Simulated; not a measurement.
# Al2O3: a line through an energy map, part 2 of 2

Aim: follow the energy of Al₂O₃ (P-6m2, No. 187; 5 atoms in the cell) along one coordinate, amplitude of mode 1 (21i cm⁻¹), with the other held at amplitude of mode 2 (21i cm⁻¹) = −0.234 Å.

DFT PBE+D3(BJ), scalar-relativistic, plane waves, PAW. Earlier steps stand in the parts before.

**8. The same system, input altered**

Contents of input.yaml:

```yaml
crystal:
  lattice:
    - [2.8672459762, 0.0, 0.0]
    - [-1.4336229881, 2.4831078543, 0.0]
    - [0.0, 0.0, 7.295768275]
  atoms:
    - { symbol: Al, position: [-0.0471183722, -0.0942367443, 0.1907631348] }
    - { symbol: Al, position: [0.0471183722, 0.0942367443, 0.8092368652] }
    - { symbol: O, position: [0.2901883865, 0.5803767731, 0.2841164479] }
    - { symbol: O, position: [0.6666666667, 0.3333333333, 0.0] }
    - { symbol: O, position: [0.3764782801, 0.7529565603, 0.7158835521] }
basis:
  ecutwfc: 520.0
kpoints:
  mp_grid: { grid: [9, 9, 4] }
hamiltonian:
  xc: pbe
  dispersion: d3bj
scf:
  occupations: { method: gaussian, width: 0.05 }
  max_iter: 5
output:
  forces: true
  eigenvalues: true
  stress: true
```

On the command line:

```console
dft run input.yaml --threads 1 --pin off --max-ram 2048MiB --backend cpu --events-out ev --progress --plain --runs-dir out
```

The program printed:

```text
Warning: RAYON_NUM_THREADS=1 ignored (pool sized by the plan → 1); use --threads N
Engine: dft, aarch64-unknown-linux-gnu
Pseudopotentials: kind: paw
Pseudopotential: Al, paw, valence charge 3, recommended cutoff 420 eV (normal), Al.paw
Pseudopotential: O, paw, valence charge 6, recommended cutoff 420 eV (normal), O.paw
Functional definition: PBE
  parameter kappa = 0.804
  parameter beta = 0.06672455060314922
  exchange = pbe_x(kappa = kappa, mu = beta*pi^2/3)
  correlation = pbe_c(beta = beta)
Crystal: 5 atoms, lattice volume = 51.944 Å³
Basis set: ecut = 520 eV, 1419 PW (Γ), exchange–correlation on 48×48×120 points (8 copies of the dense FFT grid, shifted against one another)
Bands: 17, of which v1, the nominal top of the filled ones, is band 12 counted from 1 (11 counted from 0)
Symmetry: 2 space group operations
Space group: Cm (ITA 8), of the structure as read, at distance tolerance 3.7e-5 Å
k-points: 95 of 324 (time reversal used)
Non-local potential: Al, projectors of the file, l = 0: 2, l = 1: 2, l = 2: 1
Non-local potential: O, projectors of the file, l = 0: 2, l = 1: 2, l = 2: 1
PAW form: soft (Blöchl's): semilocal exchange-correlation on the pseudo side does not see the compensation charge
PAW one-centre angular grid: Al, 110 points (default); XC on 64 Gauss nodes
PAW one-centre angular grid: O, 110 points (default); XC on 64 Gauss nodes
Initial density: superposition of atomic densities (neutral atoms: chi_scale 0, normalization atom), corrected by the library's trained network
Initial wavefunctions: pseudopotential atomic-orbital guess
Functional: x = pbe(κ = 0.804, μ = 0.2195149727645171), c = pbe(β = 0.06672455060314922)
SCF iter   1: F=—  HF=-2784.748535 eV  |F-HF|=—  |Δ(HF+E_count)|=         —  Δρ=3.19e-3  dr2=8.63e-3  ethr=1.77e-3  ⟨swp⟩=6.3  Hψ=9992  notcnv=0
preconditioner: auto → none  [insulator: Δε(μ)=4.628 eV  Ē_g=16.295 eV  σ=0.050 eV  W_gap=1.00  n_scr=4 (ndim 8)  ℏωp=25.2 eV  f_vac=0.096  D(μ)=0.00/eV (n_scr^D=0)  ε∞_Penn≈3.4]
SCF iter   2: F=—  HF=-2784.748572 eV  |F-HF|=—  |Δ(HF+E_count)|=   3.71e-5  Δρ=3.11e-3  dr2=4.63e-3  ethr=3.60e-5  ⟨swp⟩=2.2  Hψ=3766  notcnv=0  defer=95
SCF iter   3: F=—  HF=-2784.747578 eV  |F-HF|=—  |Δ(HF+E_count)|=   9.94e-4  Δρ=1.01e-3  dr2=2.12e-4  ethr=1.93e-5  ⟨swp⟩=3.3  Hψ=9793  notcnv=0
automatic band count: iteration 3 solves 16 bands in place of 17: the levels show a gap, and the empty bands left out lie too high to hold charge; the band table lists the bands solved (type scf.n_extra_bands for more)
SCF iter   4: F=—  HF=-2784.747706 eV  |F-HF|=—  |Δ(HF+E_count)|=   1.28e-4  Δρ=3.63e-4  dr2=2.80e-5  ethr=8.83e-7  ⟨swp⟩=3.0  Hψ=7730  notcnv=0
SCF iter   5: F=—  HF=-2784.747734 eV  |F-HF|=—  |Δ(HF+E_count)|=   2.86e-5  Δρ=9.12e-5  dr2=1.52e-6  ethr=1.17e-7  ⟨swp⟩=6.1  Hψ=11529  notcnv=0
automatic band count: iteration 5 solves 17 bands in place of 16: the SCF can't look for a level among the bands left out, or has no iteration left to take one in, so it keeps every band
Error: did not converge after 5 iterations: dr2 = 1.52e-6 (threshold 1.00e-7), under the density mixer `msr1`, which `scf.mixing.algorithm: auto` chose by the deck's other keys (type `scf.mixing.algorithm: msr1` to keep it); raise `scf.max_iter`, which need not help a stalled SCF, or adjust the mixing (`scf.mixing`) or, under a smearing, its width (`scf.occupations.width`, in either direction: another width is another result); this SCF holds its density and magnetisation to the symmetry operations that it keeps, and cannot end on a state that breaks one of them: if the state sought breaks one, re-run with `crystal.symmetry.detect: false`, without `crystal.symmetry.time_reversal: true`, on a non-collinear deck whose state breaks time reversal, with `crystal.symmetry.time_reversal: false` beside it (there exact exchange or a DFT+U term alone can polarise the run; a magnetic state wants starting moments), where the deck allows it (that run may end on another state, and need not converge either); this run sums exchange and correlation on more points than the dense box has (`basis.xc_grid`), where a deck that converges on the dense box may not converge: try another level (where the key is left out runs that use forces, runs that use the stress, dielectric runs by a finite field, finite-displacement phonons, runs of phonons.displacement_patterns under a GGA or a meta-GGA, phonons by method: dfpt, dielectric runs by the response, runs on support functions, runs on PAW files under a meta-GGA or a hybrid on one, runs at kind: all_electron or under a hybrid on a GGA, runs under a text's formulas of a gradient, and runs on PAW files that evaluate rPW86 or Becke's exchange or LYP's correlation can take a finer level, which can go by the root key accuracy; a number is taken as typed), or, where it is served, `1`, the dense box, on which forces and the stress change with where the atoms sit on the grid; a lower level also moves a field's Born charges, by the response (dielectric, § Limitations, in the input reference) or by a finite field; under a meta-GGA, try another mixer (`scf.mixing.algorithm: anderson` or `broyden`); mind that the stability of the state on which such a run converges can go unchecked at the default of `scf.lower_state_search`; see `basis.xc_grid`, Limitations — the other mixer that `auto` picks from is left to try (`scf.mixing.algorithm: broyden`); it can need more iterations, either can converge an SCF that the other leaves open, and the two can end on different states; the input reference at `scf.mixing.algorithm` says more, and from which start to try it
```

It took 10 s on 1 thread of Arm Neoverse V2, shared host; peak memory 0.36 GiB.

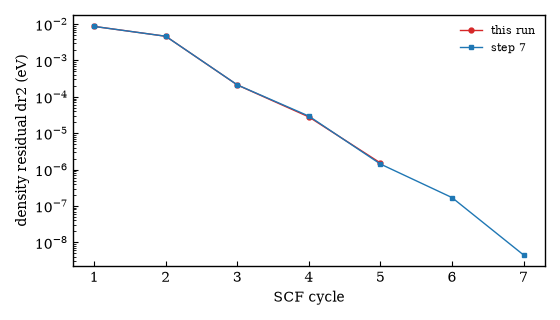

Convergence of the two runs.

**9. Reading the log**

No self-consistency after 5 cycles. The density residual dr2 fell from 0.00863 to 1.5e-6 eV (threshold 1.0e-7) and was still falling. Its numbers are not properties of the system.

In the input, scf.max_iter is 5. The run was allowed too few self-consistency cycles to reach its threshold.

What to do: delete scf.max_iter (the default then holds).

**10. Results**

This closing draws on all 2 parts.

| amplitude of mode 1 (21i cm⁻¹), largest displacement (Å) | step | energy (meV) | slope (meV per Å) | pressure (GPa) | largest force on an atom (eV/Å) |
| --- | --- | --- | --- | --- | --- |
| −0.234 | 3 | 22.2 | −220 | 2.55 | 0.319 |
| −0.175 | 4 | 12.4 | −124 | 1.99 | 0.188 |
| −0.117 | 5 | 7.1 | −62 | 1.59 | 0.125 |
| −0.059 | 6 | 4.6 | −25 | 1.35 | 0.130 |
| 0.000 | 7 | 3.9 | 0 | 1.27 | 0.133 |
| 0.059 | – | 4.6 | 25 | 1.35 | 0.130 |
| 0.117 | – | 7.1 | 62 | 1.59 | 0.125 |
| 0.175 | – | 12.4 | 124 | 1.99 | 0.188 |
| 0.234 | – | 22.2 | 220 | 2.55 | 0.319 |

Energies count from the relaxed high-symmetry cell. Rows without a step come from runs not printed here or follow by symmetry. Slopes come from the forces (and the stress, where the cell changes), not from differences of energies.

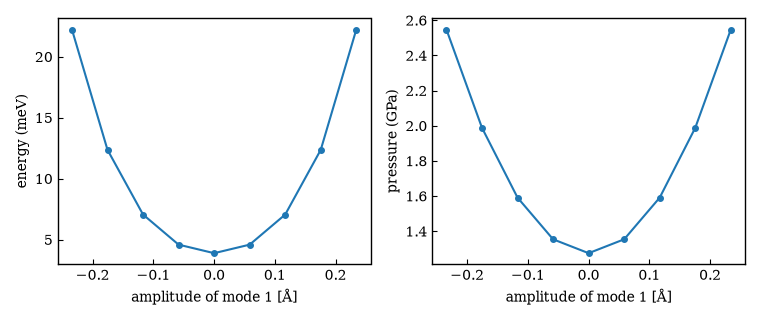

Energy and pressure along the line.

| run | outcome |
| --- | --- |
| step 8, run with max_iter 5 (against step 7) | not converged, 5 SCF cycles |

Along the line the energy is lowest at 0.000 Å, 3.9 meV from the zero. A fit to energies and slopes at the lowest point and its two neighbours puts the minimum at 0.0000 Å, with a curvature of about 390 meV per Å². The highest point computed, at −0.234 Å, lies 18.3 meV above the lowest. This is one cut through a surface in two coordinates; the map's lowest point lies off it. A rigid map gives upper bounds: relaxing the other coordinates can only lower a point. The reference is no minimum along the unstable mode, and wells on the map were not tested along the other modes.
